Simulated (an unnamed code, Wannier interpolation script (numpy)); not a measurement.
# Pt: Hall response at cheaper and tighter settings, part 2 of 2

Aim: repeat the whole chain for Pt with tighter settings, and see what each step buys.

unnamed code; PBE, plane waves, spinors with spin–orbit coupling; Wannier interpolation.

So far, spin Hall conductivity: step 4 (interpolation on dense meshes) 2244; step 7 (sums over the zone) 2214.

**9. Overlaps and projections**

Level of this step: PBE plane-wave DFT on spinors with spin-orbit coupling, PAW potentials; Wannier functions (unnamed code).

The Wannier step is made anew for this run.

Trial orbitals: Pt 6s, Pt 6p and Pt 5d (18 spinor functions). The windows are counted from the Fermi energy of the run before: outer to 40.8 eV above it, frozen to 4.0 eV.

File input.yaml:

```yaml
crystal:
  lattice:
    - [0.0, 1.9609, 1.9609]
    - [1.9609, 0.0, 1.9609]
    - [1.9609, 1.9609, 0.0]
  atoms:
    - { symbol: Pt, position: [0.0, 0.0, 0.0] }
kpoints:
  mp_grid: { grid: [12, 12, 12] }
scf:
  occupations: { method: fermi_dirac, width: 0.05 }
  n_extra_bands: 10
  max_iter: 120
hamiltonian:
  xc: pbe
magnetization:
  noncollinear: true
  spin_orbit: true
checkpoint:
  read: ck
output:
  wannier:
    kmesh: [7, 7, 7]
    projections:
      - { species: Pt, l: s, shell: 6 }
      - { species: Pt, l: p, shell: 6 }
      - { species: Pt, l: d, shell: 5 }
    seedname: w
    disentanglement: { window: [13.05, 64.26], frozen_window: [13.05, 27.5] }
```

Command:

```
$ dft run input.yaml --threads 2 --pin off --max-ram 5120MiB --backend cpu --events-out ev --progress --plain --runs-dir out
```

Numbers of over 12 decimals in the logs are rounded to 6 here.

The log of the run:

```text
[...]
Crystal: 1 atoms, lattice volume = 15.080 Å³
Basis set: ecut = 420 eV, 283 PW (Γ)
Bands: 28, of which v1, the nominal top of the filled ones, is band 18 counted from 1 (17 counted from 0)
Symmetry: 48 space group operations + 48 with time reversal
[...]
k-points: 72 of 1728
Projection manifold: j_resolved (fully-relativistic pseudo-atomic orbitals)
[...]
k-point 0: bands = [... 14 lower, 20.1604, 20.1604, 21.9850, 21.9850, 21.9850, 21.9850, 38.0421, 38.0421, ... 6 higher]
  k-point 1: bands = [... 14 lower, 20.2111, 20.2111, 21.8832, 21.8832, 21.9772, 21.9772, 38.4658, 38.4658, ... 6 higher]
  k-point 2: bands = [... 14 lower, 20.4296, 20.4296, 21.6889, 21.6889, 22.0550, 22.0550, 39.2051, 39.2051, ... 6 higher]
  k-point 71: bands = [... 14 lower, 21.5319, 21.5319, 23.9865, 23.9865, 30.5586, 30.5586, 30.9282, 30.9282, ... 6 higher]
[key lines of the parts left out:]
SCF converged after 2 iterations
Magnetization: |M| = 0.0000 μB,  M = (+0.0000, +0.0000, +0.0000) μB
Free energy (F): -12557.646606 eV
Fermi energy:    23.497468 eV
```

It took 12 s on 2 threads of Arm Neoverse V2, shared host; peak memory 0.73 GiB; 21 s of CPU time.

The run wrote the overlaps, projections and energies for the next step.

**10. Berry-phase sums**

The script again builds its own model from the overlaps and sums it.

File berry.in:

```
seed = w
model = projections
fermi_energy = 23.49747
temperature = 100
threads = 2
electrons = 10
meshes = 35 35 35  77 77 77  112 112 112
reduce_mesh = true
outer_window = 13.05 63.71
frozen_window = 13.05 27.50
subspace_iterations = 15
spread_steps = 150
start = atomic
broadening = 0.1
bands_file = bands.tsv
path = 0 0 0  0.5 0 0.5  0.625 0.25 0.625  0.375 0.375 0.75  0 0 0  0.5 0.5 0.5
check_window = 1.5
```

Command:

```
$ python berry.py berry.in
```

The log of the run:

```text
Wannier interpolation of Berry-phase quantities

 bands 44, functions 18, k-points 343 (7 7 7), neighbours 8
 states in the outer window: 32 to 34; frozen: 10 to 12
 subspace: Omega_I = 14.8485 A^2 after 15 iterations; least singular value of the projections 7.36e-02; spread descent 17 steps; share on the trial orbitals 0.9904
 total spread 24.0911 A^2
   n      centre (A)                     spread (A^2)
   1    0.0000    0.0000    0.0000     1.6316
   2    0.0000    0.0000    0.0000     1.6316
   3    0.0000    0.0000    0.0000     2.1308
   4    0.0000    0.0000    0.0000     2.1308
   5    0.0000    0.0000    0.0000     2.1309
   6    0.0000    0.0000    0.0000     2.1309
[...]
sums are averaged over 96 operations of the point group (48 with time reversal)
 Fermi level of the model for 10 electrons at 100 K: 23.4980 eV (+0 meV from the typed one)

 bands on the path within 1.5 eV of the Fermi level: miss against the run's own, r.m.s. 14.0 meV, largest 104 meV (478 levels)
 model ready after 8 s

 anomalous Hall conductivity at the Fermi level (S/cm)
   mesh            T = 0: yz          zx          xy    |  T: yz          zx          xy       seconds   points summed
   35   35   35          0.0         0.0         0.0  |         0.0         0.0         0.0      11.9     42875
   77   77   77          0.0         0.0         0.0  |         0.0         0.0         0.0       5.1     19208
  112  112  112          0.0         0.0         0.0  |         0.0         0.0         0.0      12.8     49735
 mesh 35 35 35: spin Hall z:xy x:yz y:zx    2195.6    2195.6    2195.6; orbital     530.1     530.1     530.1; Nernst   0.000   0.000   0.000
 mesh 77 77 77: spin Hall z:xy x:yz y:zx    2193.4    2193.4    2193.4; orbital     523.8     523.8     523.8; Nernst   0.000   0.000   0.000
 mesh 112 112 112: spin Hall z:xy x:yz y:zx    2195.0    2195.0    2195.0; orbital     529.5     529.5     529.5; Nernst   0.000   0.000   0.000
 largest part removed by the averaging on the shifted mesh 35 35 35 (noise of model and mesh): ahc 0, shc 3, ohc 17

 at the Fermi level, T = 100 K: states below 9.998, density of states 1.745 /eV a cell
[...]
plasma energies xx yy zz (eV):    7.483    7.483    7.483
[...]
spin Hall conductivity ((hbar/e) S/cm); rows current, columns field
   x         0.0        0.0        0.0
             0.0        0.0     2195.0
             0.0    -2195.0        0.0
   y         0.0        0.0    -2195.0
             0.0        0.0        0.0
          2195.0        0.0        0.0
   z         0.0     2195.0        0.0
         -2195.0        0.0        0.0
             0.0        0.0        0.0
 orbital (atom-centred) Hall conductivity ((hbar/e) S/cm); rows current, columns field
   x         0.0        0.0        0.0
             0.0        0.0      529.5
             0.0     -529.5        0.0
   y         0.0        0.0     -529.5
             0.0        0.0        0.0
           529.5        0.0        0.0
   z         0.0      529.5        0.0
          -529.5        0.0        0.0
             0.0        0.0        0.0
[...]
done after 38 s
```

It took 39 s on 2 threads; peak memory 0.45 GiB.

The model follows the run's bands within 1.5 eV of the Fermi energy to 14 meV r.m.s. and 104 meV at worst, inside the 50 and 400 meV that were set as limits.

On the meshes from coarse to fine the spin Hall component z:xy at 100 K reads 2196, 2193 and 2195 (hbar/e) S/cm. The last step changes it by under 1 %, so at the Fermi energy the sum has settled for this model.

**11. Trends**

```tsv
run	spin Hall conductivity ((hbar/e) S/cm)	miss along the path near the Fermi energy, r.m.s. (eV)	core-minutes
420 eV, SCF 7×7×7, Wannier 5×5×5	2244	0.0342	1.2
420 eV, SCF 9×9×9, Wannier 6×6×6	2214	0.0127	1.5
420 eV, SCF 12×12×12, Wannier 7×7×7	2195	0.0140	1.8
```

The runs together, line z:xy. Spin Hall conductivity, z:xy against shift of the Fermi energy, zero at the neutral filling; values in (hbar/e) S/cm:

```tsv
shift of the Fermi energy (eV)	420 eV, SCF 7×7×7, Wannier 5×5×5	420 eV, SCF 9×9×9, Wannier 6×6×6	420 eV, SCF 12×12×12, Wannier 7×7×7
-1.50	-509	-422	-409
-1.25	-97.8	-49.3	-16.8
-1.00	200	258	290
-0.75	489	526	555
-0.50	836	871	877
-0.25	1440	1423	1423
0.00	2245	2214	2195
0.25	2075	2032	2042
0.50	1647	1608	1633
0.75	1206	1221	1241
1.00	873	868	899
1.25	704	699	720
1.50	581	589	602
```

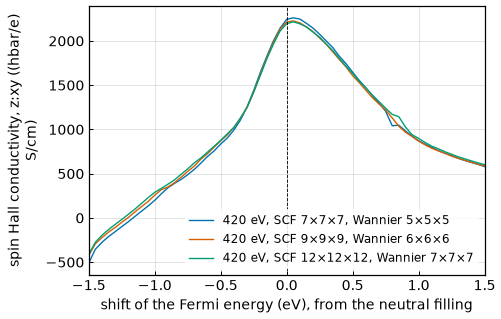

Spin Hall conductivity, z:xy against shift of the Fermi energy.

**12. What came out**

```yaml
spin_hall_conductivity_z_xy_420_ev_scf_7x7x7_wannier_5x5x5: 2244 (hbar/e) S/cm
spin_hall_conductivity_z_xy_420_ev_scf_9x9x9_wannier_6x6x6: 2214 (hbar/e) S/cm
spin_hall_conductivity_z_xy_420_ev_scf_12x12x12_wannier_7x7x7: 2195 (hbar/e) S/cm
```

**Reading.** From the first to the last of the runs compared the spin Hall conductivity goes from 2244 to 2195 (hbar/e) S/cm, at 1.5 times the cost; the last two runs agree within 1 %. The key l_leaves_out is set in some of the runs alone, so the orbital Hall values in their logs rest on different operators. Only the intrinsic part is computed; wherever there are carriers, scattering adds side-jump and skew parts of either sign.

[Logs and program files are shortened in this print: banners, set-up blocks, solver, clock and traceback lines can be left out without a mark of their own.]

[Logs are printed without paths, hosts, clocks, repeated set-up lines and the standing remarks that a program may print on its own settings, such as how far it seeks lower states.]

[Hosts, paths, dates, database ids (printed as entryN), source tags and the programs' standing remarks are cut or masked in the printed files.]

[Where a cell is said to come from a database of computed structures, the database is the Materials Project.]

[Lattice constants of own cells that a recipe calls measured were typed without a cited source.]
